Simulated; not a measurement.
**ZnSe: a changed input and its effect**

System: ZnSe (2 atoms in the cell).
Method of the first run: DFT, PBE, plane waves, PAW, no spin polarisation.

The structure derives from an entry of the Crystallography Open Database. The geometry comes from this level: r2SCAN (a point of a series of volumes). Text and figures count atoms from 1; the logs count them from 0 in places.

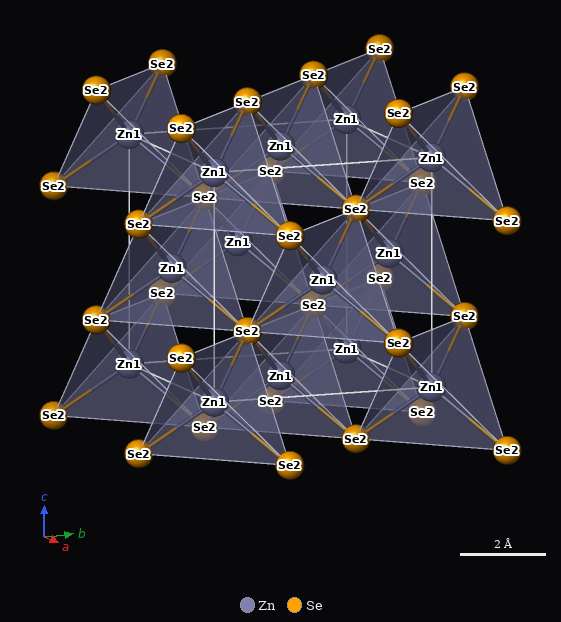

**Figure 1.** The structure as given in the input (polyhedral view of the cell 4 times as large as that of the calculation, set on its symmetry axes, seen slightly off an axis; polyhedra are completed across the faces of the cell; atoms are numbered from 1 in the order of the input).

### Input, the first run
```yaml
crystal:
  lattice:
    - [0.0, 2.7547845916, 2.7547845916]
    - [2.7547845916, 0.0, 2.7547845916]
    - [2.7547845916, 2.7547845916, 0.0]
  atoms:
    - { symbol: Zn, position: [0.0, 0.0, 0.0] }
    - { symbol: Se, position: [0.25, 0.25, 0.25] }
kpoints:
  mp_grid: { grid: [4, 4, 4] }
hamiltonian:
  xc: pbe
scf:
  occupations: { method: fermi_dirac, width: 0.02 }
  n_extra_bands: 4
output:
  forces: true
  stress: true
  eigenvalues: true
basis:
  ecutwfc: 260
```

Launched with:
```bash
dft run input.yaml --threads 2 --pin off --max-ram 3686MiB --backend cpu --events-out ev --progress --plain --runs-dir out
```

Hardware: 2 threads of Arm Neoverse V1, 24 GiB of memory available, shared host.

### Output, shortened to warnings, some set-up lines, iterations and results (the first run)
```
Warning: basis.ecutwfc = 260 eV is below the records' recommended 420 eV, and the density's cutoff is lower with it unless basis.ecutrho_ratio is high enough to keep the records' density cutoff: compare with a run at a higher cutoff
Basis set: ecut = 260 eV, 411 PW (Γ), exchange–correlation on 48×48×48 points (8 copies of the dense FFT grid, shifted against one another)
Symmetry: 24 space group operations
k-points: 8 of 64 (time reversal used)
Initial density: superposition of atomic densities (neutral atoms: chi_scale 0, normalization atom), corrected by the library's trained network
[...]
SCF iter   1: F=—  HF=-8788.464767 eV  |F-HF|=—  |Δ(HF+E_count)|=         —  Δρ=8.93e-3  dr2=1.60e-2  ethr=1.77e-3  ⟨swp⟩=5.9  Hψ=666  notcnv=0
SCF iter   2: F=—  HF=-8788.375166 eV  |F-HF|=—  |Δ(HF+E_count)|=   8.96e-2  Δρ=1.70e-2  dr2=7.16e-2  ethr=5.73e-5  ⟨swp⟩=2.1  Hψ=353  notcnv=0
SCF iter   3: F=—  HF=-8788.362071 eV  |F-HF|=—  |Δ(HF+E_count)|=   1.31e-2  Δρ=1.95e-3  dr2=1.76e-3  ethr=5.73e-5  ⟨swp⟩=2.0  Hψ=304  notcnv=0
SCF iter   4: F=—  HF=-8788.360117 eV  |F-HF|=—  |Δ(HF+E_count)|=   1.95e-3  Δρ=1.22e-3  dr2=5.05e-4  ethr=6.27e-6  ⟨swp⟩=2.0  Hψ=248  notcnv=0
SCF iter   5: F=—  HF=-8788.359855 eV  |F-HF|=—  |Δ(HF+E_count)|=   2.62e-4  Δρ=2.84e-4  dr2=1.91e-5  ethr=1.80e-6  ⟨swp⟩=2.0  Hψ=256  notcnv=0
SCF iter   6: F=—  HF=-8788.359884 eV  |F-HF|=—  |Δ(HF+E_count)|=   2.96e-5  Δρ=3.80e-5  dr2=3.06e-7  ethr=6.83e-8  ⟨swp⟩=2.0  Hψ=176  notcnv=0
SCF iter   7: F=-8788.359884 eV  HF=-8788.359884 eV  |F-HF|=7.59e-10  |Δ(HF+E_count)|=   9.93e-9  Δρ=3.70e-6  dr2=2.66e-9  ethr=3.57e-10  ⟨swp⟩=4.9  Hψ=581  notcnv=0
SCF 1 converged in 7 iterations: F = -8788.359884 eV  dr2 = 2.66e-9
SCF converged after 7 iterations
Free energy (F): -8788.359884 eV
Harris-Foulkes:  -8788.359884 eV  (|F-HF|=7.59e-10)
Internal energy: -8788.359884 eV  (E = F + TS)
E sigma→0 (E₀):  -8788.359884 eV
Fermi energy:    8.803092 eV
--- Per-component energies (eV) ---
  E_band       = -365.586233
  E_kinetic    = 253.533524
  E_local      = -4272.890708  (includes V_loc(G=0)·N_el)
  E_nonlocal   = 36.816268
  E_hartree    = 1991.917270
  E_xc         = -242.634325
  E_vxc        = -151.777690  (∫ρ·V_xc dr)
  E_paw        = -3756.071245  (= ΣΔE_a)
  E_vpaw       = -215.058789  (= ΣTr[D̂ρ^β])
  E_aug_tail   = -0.043096  (compensation charges beyond the density's cutoff)
  E_ewald      = -2798.987572
  E_smearing   = -0.000000  (= −TS)
  E_closure    = 0.000000  (closes the sum)
  Σ components = -8788.359884   (vs F -8788.359884, Δ=0.00e0)
--- Forces (eV/Å), atoms counted from 1 ---
  atom   1  Zn     0.00000000    -0.00000000     0.00000000
  atom   2  Se    -0.00000000     0.00000000     0.00000000
  max |Σ_I F_I| component: 2.31e-16 eV/Å
--- Stress (GPa, compression-positive) ---
       10.216280      -0.000000      -0.000000
       -0.000000      10.216280       0.000000
       -0.000000       0.000000      10.216280
  P = ⅓ Tr σ = 10.2163 GPa (102.163 kbar)
```

For the second run the input was changed thus:
```diff
-    - [0.0, 2.7547845916, 2.7547845916]
-    - [2.7547845916, 0.0, 2.7547845916]
-    - [2.7547845916, 2.7547845916, 0.0]
+    - [0.0, 2.7941439749, 2.7941439749]
+    - [2.7941439749, 0.0, 2.7941439749]
+    - [2.7941439749, 2.7941439749, 0.0]
```

Predict how the results change.

With the same functional and potentials, the second run lies 27.8 meV per atom lower. The gap on the mesh goes from 1.67 to 1.49 eV. The pressure goes from 10.22 to 6.93 GPa. The volume per atom goes from 20.91 to 21.81 Å³. The cell is scaled evenly with the atoms at fixed fractional positions, so −ΔP/Δ ln V estimates the bulk modulus midway between the two volumes: about 77 GPa. The number of SCF iterations is the same.

### Output, shortened to warnings, some set-up lines, iterations and results (the second run)
```
Warning: basis.ecutwfc = 260 eV is below the records' recommended 420 eV, and the density's cutoff is lower with it unless basis.ecutrho_ratio is high enough to keep the records' density cutoff: compare with a run at a higher cutoff
Basis set: ecut = 260 eV, 411 PW (Γ), exchange–correlation on 48×48×48 points (8 copies of the dense FFT grid, shifted against one another)
Symmetry: 24 space group operations
k-points: 8 of 64 (time reversal used)
Initial density: superposition of atomic densities (neutral atoms: chi_scale 0, normalization atom), corrected by the library's trained network
[...]
SCF iter   1: F=—  HF=-8788.525438 eV  |F-HF|=—  |Δ(HF+E_count)|=         —  Δρ=8.90e-3  dr2=1.64e-2  ethr=1.77e-3  ⟨swp⟩=5.2  Hψ=633  notcnv=0
SCF iter   2: F=—  HF=-8788.430872 eV  |F-HF|=—  |Δ(HF+E_count)|=   9.46e-2  Δρ=1.67e-2  dr2=7.25e-2  ethr=5.86e-5  ⟨swp⟩=2.1  Hψ=353  notcnv=0
SCF iter   3: F=—  HF=-8788.417610 eV  |F-HF|=—  |Δ(HF+E_count)|=   1.33e-2  Δρ=1.97e-3  dr2=1.89e-3  ethr=5.86e-5  ⟨swp⟩=2.0  Hψ=304  notcnv=0
SCF iter   4: F=—  HF=-8788.415555 eV  |F-HF|=—  |Δ(HF+E_count)|=   2.05e-3  Δρ=1.25e-3  dr2=5.61e-4  ethr=6.75e-6  ⟨swp⟩=2.0  Hψ=248  notcnv=0
SCF iter   5: F=—  HF=-8788.415361 eV  |F-HF|=—  |Δ(HF+E_count)|=   1.94e-4  Δρ=2.70e-4  dr2=1.88e-5  ethr=2.00e-6  ⟨swp⟩=2.0  Hψ=256  notcnv=0
SCF iter   6: F=—  HF=-8788.415390 eV  |F-HF|=—  |Δ(HF+E_count)|=   2.87e-5  Δρ=3.38e-5  dr2=2.27e-7  ethr=6.71e-8  ⟨swp⟩=1.8  Hψ=156  notcnv=0
SCF iter   7: F=-8788.415390 eV  HF=-8788.415390 eV  |F-HF|=7.48e-10  |Δ(HF+E_count)|=   9.93e-9  Δρ=4.83e-6  dr2=4.88e-9  ethr=3.57e-10  ⟨swp⟩=5.0  Hψ=585  notcnv=0
SCF 1 converged in 7 iterations: F = -8788.415390 eV  dr2 = 4.88e-9
SCF converged after 7 iterations
Free energy (F): -8788.415390 eV
Harris-Foulkes:  -8788.415390 eV  (|F-HF|=7.48e-10)
Internal energy: -8788.415390 eV  (E = F + TS)
E sigma→0 (E₀):  -8788.415390 eV
Fermi energy:    8.092252 eV
--- Per-component energies (eV) ---
  E_band       = -379.643379
  E_kinetic    = 252.430589
  E_local      = -4338.060917  (includes V_loc(G=0)·N_el)
  E_nonlocal   = 37.734802
  E_hartree    = 2018.205995
  E_xc         = -241.968523
  E_vxc        = -150.886288  (∫ρ·V_xc dr)
  E_paw        = -3757.148229  (= ΣΔE_a)
  E_vpaw       = -217.223059  (= ΣTr[D̂ρ^β])
  E_aug_tail   = -0.049147  (compensation charges beyond the density's cutoff)
  E_ewald      = -2759.559960
  E_smearing   = -0.000000  (= −TS)
  E_closure    = 0.000000  (closes the sum)
  Σ components = -8788.415390   (vs F -8788.415390, Δ=0.00e0)
--- Forces (eV/Å), atoms counted from 1 ---
  atom   1  Zn     0.00000000    -0.00000000    -0.00000000
  atom   2  Se    -0.00000000     0.00000000    -0.00000000
  max |Σ_I F_I| component: 2.04e-16 eV/Å
--- Stress (GPa, compression-positive) ---
        6.932679      -0.000000      -0.000000
       -0.000000       6.932679       0.000000
       -0.000000       0.000000       6.932679
  P = ⅓ Tr σ = 6.9327 GPa (69.327 kbar)
```

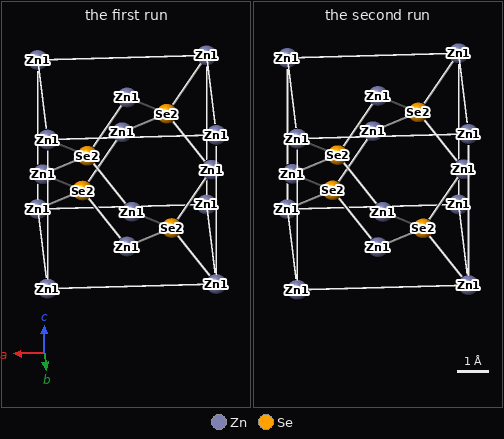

**Figure 2.** The two input geometries at one scale (ball-and-stick view of the cell 4 times as large as that of the calculation, set on its symmetry axes, seen at an oblique angle). No atom moves by more than 0.005 Å relative to the cell. Cell: a = b = c 5.510 → 5.588 Å (+1.4 %). Volume +4.3 %. Among the contacts that change: Zn1–Se2 2.386 → 2.420 Å.

### The two runs side by side

| quantity | the first run | the second run |
| --- | --- | --- |
| outcome | converged | converged |
| free energy per atom (eV) | −4394.1799 | −4394.2077 |
| gap on the mesh (eV) | 1.67 | 1.49 |
| pressure (GPa) | 10.22 | 6.93 |
| volume per atom (Å³) | 20.91 | 21.81 |
| largest force (eV/Å) | 0.000 | 0.000 |
| SCF iterations | 7 | 7 |
| irreducible k-points | 8 | 8 |
| plane waves at Γ | 411 | 411 |

For both runs: Warnings: the cutoff is below the recommended one.

Time and hardware: of two timed runs behind this (PBE single point; inputs of 2 atoms), the shorter took 0.48 s of wall time and the longer 0.49 s, on 2 threads of Arm Neoverse V1. The machines were shared, so the times are rough. The program was a development build.
